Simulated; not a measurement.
## Sensitivity of the G0W0 gap of SrHfO3 (Pm-3m)

A base run on SrHfO3 (Pm-3m), then changed inputs.

Program: an electronic-structure code. Level of theory: G0W0 on LDA, plane waves, PAW. Results are calculated unless marked as measured.

### 1. The starting structure

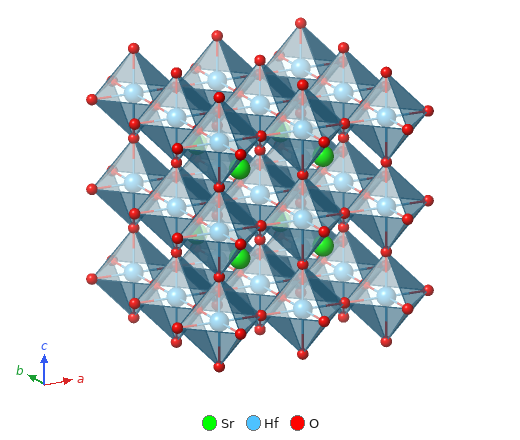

The starting structure, seen from a free direction (strontium green, hafnium blue, oxygen red). 2×2×2 cells are drawn. Some periodic images of atoms are drawn too.

The cell and positions come from the Crystallography Open Database and are kept as given unless a step says otherwise. Spin-orbit coupling is left out unless a step names it. The default PAW set here is soft_1. Its files were made with PBE; for other functionals the partial waves and projectors stay those of PBE.

### 2. The base run: 4×4×4 mesh, 256 empty bands, screening to 138 eV

G0W0 replaces the xc potential by the self-energy, built once from these orbitals. Only a window of levels is corrected, while the sums run over the empty bands that the input names.

The input, input.yaml:

```yaml
crystal:
  lattice:
    - [4.1138, 0.0, 0.0]
    - [0.0, 4.1138, 0.0]
    - [0.0, 0.0, 4.1138]
  atoms:
    - { symbol: Sr, position: [0.5, 0.5, 0.5] }
    - { symbol: Hf, position: [0.0, 0.0, 0.0] }
    - { symbol: O, position: [0.5, 0.0, 0.0] }
    - { symbol: O, position: [0.0, 0.5, 0.0] }
    - { symbol: O, position: [0.0, 0.0, 0.5] }
kpoints:
  mp_grid: { grid: [4, 4, 4] }
hamiltonian:
  xc: lda
  pseudopotentials: { kind: paw, paw: { folder: "./paw" } }
scf:
  occupations: { method: fixed }
gw:
  n_empty_bands: 256
  ecut_chi: 138
  qp_bands: [v2, c2]
  qp_kpoints: band_edges
  screening: { model: contour_deformation }
```

Run with:

```console
dft run input.yaml --threads 3 --pin off --max-ram 92160MiB --backend cuda --events-out ev --progress --plain --runs-dir out --devices 1 --max-vram 13GiB
```

Numbers of over 12 decimals in the logs are rounded to 6 here.

Log:

```text
Warning: <dir> the record states the generating functional pbe (its physics header spells it `PBE`), which answers neither for hamiltonian.xc's functional nor for the lda family's — results may be inconsistent (PPs are generated against a specific XC)
Warning: <dir> the record states the generating functional pbe (its physics header spells it `PBE`), which answers neither for hamiltonian.xc's functional nor for the lda family's — results may be inconsistent (PPs are generated against a specific XC)
Warning: <dir> the record states the generating functional pbe (its physics header spells it `PBE`), which answers neither for hamiltonian.xc's functional nor for the lda family's — results may be inconsistent (PPs are generated against a specific XC)
GPUs: using 1 of 1 available (devices: 1).
Engine: dft, x86_64-unknown-linux-gnu
Pseudopotentials: kind: paw
Pseudopotential: Sr, paw, valence charge 10, recommended cutoff 420 eV (normal), <dir>
Pseudopotential: Hf, paw, valence charge 26, recommended cutoff 420 eV (normal), <dir>
Pseudopotential: O, paw, valence charge 6, recommended cutoff 420 eV (normal), <dir>
Functional definition: SPW92
  exchange = slater_x
  correlation = pw_c
device memory: the entry about to start is reckoned to put 1.1 GiB on a device that reports 76.0 GiB free (of which the cap on the GPU budget leaves the run 13.0 GiB)
GPU FFT provider: cuFFT
GPU libraries: cuBLAS 13.8.2, cuFFT 12.4.0, cuSOLVER 12.3.4
Crystal: 5 atoms, lattice volume = 69.619 Å³
Basis set: ecut = 420 eV, 1357 PW (Γ)
Bands: 33, of which v1, the nominal top of the filled ones, is band 27 counted from 1 (26 counted from 0)
Symmetry: 48 space group operations
Space group: Pm-3m (ITA 221), of the structure as read, at distance tolerance 4.1e-5 Å
k-points: 10 of 64
Non-local potential: Sr, projectors of the file, l = 0: 3, l = 1: 2, l = 2: 2
Non-local potential: Hf, projectors of the file, l = 0: 3, l = 1: 2, l = 2: 2, l = 3: 3
Non-local potential: O, projectors of the file, l = 0: 2, l = 1: 2, l = 2: 1
PAW form: soft (Blöchl's): semilocal exchange-correlation on the pseudo side does not see the compensation charge
PAW frozen core: Sr, regenerated for the run's functional, and the local potential with it (the file was generated under x = pbe(κ = 0.804, μ = 0.219515), c = pbe(β = 0.066725))
PAW frozen core: Hf, regenerated for the run's functional, and the local potential with it (the file was generated under x = pbe(κ = 0.804, μ = 0.219515), c = pbe(β = 0.066725))
PAW frozen core: O, regenerated for the run's functional, and the local potential with it (the file was generated under x = pbe(κ = 0.804, μ = 0.219515), c = pbe(β = 0.066725))
PAW one-centre angular grid: Sr, 110 points (default); XC on 64 Gauss nodes
[...]
E_paw        = -10506.986606  (= ΣΔE_a)
  E_vpaw       = -253.640357  (= ΣTr[D̂ρ^β])
  E_aug_tail   = 0.002473  (compensation charges beyond the density's cutoff)
  E_ewald      = -5863.927668
  E_core_change = 3.041987  (= ΣΔE_core)
  E_smearing   = -0.000000  (= −TS)
  E_closure    = -0.000000  (closes the sum)
  Σ components = -20597.121635   (vs F -20597.121635, Δ=0.00e0)
--- Band table (eV; the first three rows and the last of 10) ---
  k-point 0: bands = [... 23 lower, 9.0500, 9.8362, 9.8362, 9.8362, 13.6639, 13.6639, 13.6639, 14.5000, ... 2 higher]
  k-point 1: bands = [... 23 lower, 8.5163, 8.6845, 9.6996, 9.6996, 13.9101, 14.9759, 14.9759, 15.5409, ... 2 higher]
  k-point 2: bands = [... 23 lower, 7.9931, 8.3731, 9.6301, 9.6301, 14.2264, 16.4163, 16.5255, 16.5255, ... 2 higher]
  k-point 9: bands = [... 23 lower, 6.5012, 10.0249, 10.0249, 10.0249, 16.1883, 16.1883, 16.1883, 18.1515, ... 2 higher]
--- G₀W₀: contour deformation, 6 samples at zero and on the imaginary axis and 1 off it, 64 q-points, 256 empty bands' worth ---
  eigenvalues of the whole cell's RPA ε∞ on this k-mesh (on a slab, of 1 + 4πα/V) = 4.4426, 4.4426, 4.4426; static W/v taken at q = 0 is 0.225094
  bands read: the sum over 283 bands ends inside a degenerate multiplet in 2 slots, whose members it reads at an even weight; the widest, k=5: bands 283 to 284 (counted from 1) at 1/2 each
  gw.qp_kpoints: band_edges: 7 of 10 stored k-points solved, in 1 pass; an edge of the gap read off the rows below is read off those points alone
    valence top: of the k-points left out ik 6 came nearest to being solved in a further pass, in band 27 (counted from 1, as in the quasiparticle table): it holds the edge there only if its correction is more favourable than any solved in that band by at least 0.515 eV; those differ by 0.102 eV
    conduction bottom: of the k-points left out ik 3 came nearest to being solved in a further pass, in band 28 (counted from 1, as in the quasiparticle table): it holds the edge there only if its correction is more favourable than any solved in that band by at least 1.490 eV; those differ by 0.239 eV
    ik  band        ε_KS         Σx   Σc(E_QP)       V_xc       Z   E_QP_lin       E_QP  E_QP is
     0    26      9.8362   -27.9716     4.5725   -22.7656  0.7624     9.1980     9.2027  root
     0    27      9.8362   -27.9716     4.5725   -22.7656  0.7624     9.1980     9.2027  root
     0    28     13.6639    -9.7614    -4.5499   -15.5334  0.8256    14.8996    14.8860  root
     0    29     13.6639    -9.7614    -4.5499   -15.5334  0.8256    14.8996    14.8860  root
     1    26      9.6996   -27.8594     4.5819   -22.6297  0.7625     9.0468     9.0519  root
     1    27      9.6996   -27.8594     4.5819   -22.6297  0.7625     9.0468     9.0519  root
     1    28     13.9101   -10.0615    -4.6290   -15.9351  0.8232    15.1694    15.1547  root
     1    29     14.9759   -11.3810    -4.5688   -17.2559  0.8089    16.3002    16.2820  root
[...]
9    26     10.0249   -25.6385     4.3410   -20.7402  0.7536     9.4636     9.4675  root
     9    27     10.0249   -25.6385     4.3410   -20.7402  0.7536     9.4636     9.4675  root
     9    28     16.1883    -7.6165    -4.6367   -13.5270  0.8290    17.4787    17.4621  root
     9    29     16.1883    -7.6165    -4.6367   -13.5270  0.8290    17.4787    17.4621  root
[key lines of the parts left out:]
SCF converged after 9 iterations
Free energy (F): -20597.121635 eV
Fermi energy:    10.024861 eV
```

It took 21 s on 1 × NVIDIA H100 80GB HBM3 (shared by 6 runs) with 3 threads of AMD EPYC 7R13 (Zen 3), shared host; peak memory 1.2 GiB.

Numbers from this step:

```yaml
bands_summed: 283
rpa_eps_infinity_on_this_mesh_eigenvalues: 4.443, 4.443, 4.443
plane_waves_in_the_screening_matrix: 251
q_points_in_the_mesh: 64
g0w0_gap_on_the_mesh: 5.419 eV
k_of_the_valence_top: -0.5, -0.5, -0.5
k_of_the_conduction_bottom: 0, 0, 0
starting_gap_on_the_mesh: 3.639 eV
z_at_the_valence_top: 0.7536
z_at_the_conduction_bottom: 0.8256
least_direct_g0w0_gap_on_the_computed_points: 5.683 eV
```

The gap on the mesh goes from 3.64 eV to 5.42 eV, a correction of +1.78 eV. Between the two edge states, bare exchange in place of the xc potential would open the gap by 10.67 eV, and correlation takes back 8.89 eV.

### 3. Variant: accuracy level

input.yaml, as its differences from that of step 2:

```diff
@@ -19,4 +19,4 @@
 gw:
-  n_empty_bands: 256
-  ecut_chi: 138
+  n_empty_bands: 158
+  ecut_chi: 100
   qp_bands: [v2, c2]
@@ -24 +24,2 @@
   screening: { model: contour_deformation }
+accuracy: high
```

Log:

```text
[...]
GPUs: using 1 of 1 available (devices: 1).
[...]
GPU FFT provider: cuFFT
GPU libraries: cuBLAS 13.8.2, cuFFT 12.4.0, cuSOLVER 12.3.4
Crystal: 5 atoms, lattice volume = 69.619 Å³
Basis set: ecut = 420 eV, 1357 PW (Γ)
Bands: 33, of which v1, the nominal top of the filled ones, is band 27 counted from 1 (26 counted from 0)
[... 1 set-up line as in the run before ...]
[...]
k-points: 10 of 64
[...]
GPU buffer pool allocated for 32768 grid points (all kernels)
[...]
SCF iter   1: F=—  HF=-20598.510229 eV  |F-HF|=—  |Δ(HF+E_count)|=         —  Δρ=9.21e-2  dr2=4.90e0  ethr=3.10e-3  ⟨swp⟩=5.1  Hψ=1218  notcnv=0  defer=30
[...]
SCF iter   9: F=-20597.121636 eV  HF=-20597.121636 eV  |F-HF|=4.46e-8  |Δ(HF+E_count)|=   1.84e-8  Δρ=8.74e-6  dr2=6.26e-8  ethr=1.85e-10  ⟨swp⟩=9.9  Hψ=1592  notcnv=0
SCF 1 converged in 9 iterations: F = -20597.121636 eV  dr2 = 6.26e-8
[...]
NSCF: frozen V_eff on 10 k-points
[...]
G₀W₀ screening: q 1/10
[... further progress lines ...]
SCF converged after 9 iterations
Free energy (F): -20597.121636 eV
[...]
Internal energy: -20597.121636 eV  (E = F + TS)
E sigma→0 (E₀):  -20597.121636 eV
Fermi energy:    10.024862 eV
[...]
--- Band table (eV; the first three rows and the last of 10) ---
  k-point 0: bands = [... 23 lower, 9.0500, 9.8362, 9.8362, 9.8362, 13.6639, 13.6639, 13.6639, 14.5000, ... 2 higher]
  k-point 1: bands = [... 23 lower, 8.5163, 8.6845, 9.6996, 9.6996, 13.9101, 14.9759, 14.9759, 15.5409, ... 2 higher]
  k-point 2: bands = [... 23 lower, 7.9931, 8.3731, 9.6301, 9.6301, 14.2264, 16.4163, 16.5255, 16.5255, ... 2 higher]
  k-point 9: bands = [... 23 lower, 6.5012, 10.0249, 10.0249, 10.0249, 16.1883, 16.1883, 16.1883, 18.1515, ... 2 higher]
[...]
0    26      9.8362   -27.9716     4.7270   -22.7656  0.7651     9.3545     9.3572  root
     0    27      9.8362   -27.9716     4.7270   -22.7656  0.7651     9.3545     9.3572  root
     0    28     13.6639    -9.7614    -4.4393   -15.5334  0.8264    15.0130    14.9966  root
     0    29     13.6639    -9.7614    -4.4393   -15.5334  0.8264    15.0130    14.9966  root
     1    26      9.6996   -27.8594     4.7362   -22.6297  0.7651     9.2032     9.2061  root
     1    27      9.6996   -27.8594     4.7362   -22.6297  0.7651     9.2032     9.2061  root
     1    28     13.9101   -10.0615    -4.5151   -15.9351  0.8241    15.2862    15.2686  root
     1    29     14.9759   -11.3810    -4.4378   -17.2559  0.8103    16.4353    16.4131  root
[...]
9    26     10.0249   -25.6385     4.4934   -20.7402  0.7569     9.6180     9.6199  root
     9    27     10.0249   -25.6385     4.4934   -20.7402  0.7569     9.6180     9.6199  root
     9    28     16.1883    -7.6165    -4.5429   -13.5270  0.8300    17.5752    17.5558  root
     9    29     16.1883    -7.6165    -4.5429   -13.5270  0.8300    17.5752    17.5558  root
```

Wall time 20 s (1 × NVIDIA H100 80GB HBM3 (shared by 6 runs) with 3 threads); peak memory 1.1 GiB; 7 s of CPU time.

The G0W0 gap on the mesh is 5.377 eV.

Against the base:

| setting | base | variant |
| --- | --- | --- |
| empty bands | 256 | 158 |
| screening cutoff (eV) | 138 | 100 |
| accuracy | - | high |

| quantity | variant | base |
| --- | --- | --- |
| starting gap on the mesh | 3.639 | 3.639 |
| G0W0 gap on the mesh | 5.377 | 5.419 |
| least direct G0W0 gap on the computed points | 5.639 | 5.683 |
| Z at the valence top | 0.757 | 0.754 |
| Z at the conduction bottom | 0.826 | 0.826 |

### 4. Summary of results

```
base           : 5.42 eV, 21 s
accuracy level : 5.38 eV, 20 s
```

What this shows: Accuracy level: the gap moves by −0.04 eV. The variant differs from the base in empty bands, screening cutoff and accuracy together, so the change can't be laid to one of them. All runs here use a coarse mesh and modest cutoffs; they test settings and are not final values. The 4×4×4 mesh is coarse for this cell (its supercell is 16 Å along the shortest edge). The RPA ε∞ on it, from the LDA start, is 4.44; such meshes misread the long-range screening, most where the gap is narrow. This is the ideal cubic cell; many perovskites, halides above all, are cubic only on average, and local tilts or off-centring can widen the gap. The many-body steps are scalar-relativistic: spin-orbit coupling is not in them.

[Paths, hosts, dates, memory and timing lines, banners, echoed tables and standing remarks are left out of the program output.]

[Logs are printed without paths, hosts, clocks, repeated set-up lines and the standing remarks that a program may print on its own settings, such as how far it seeks lower states.]

[Runs of the session that timed out or met a known fault of the program may be left out.]

[Cells called generated may have been cut or substituted from an entry of the Crystallography Open Database or the Materials Project.]

[Hosts, paths, dates, database ids (printed as entryN), source tags and the programs' standing remarks are cut or masked in the printed files.]
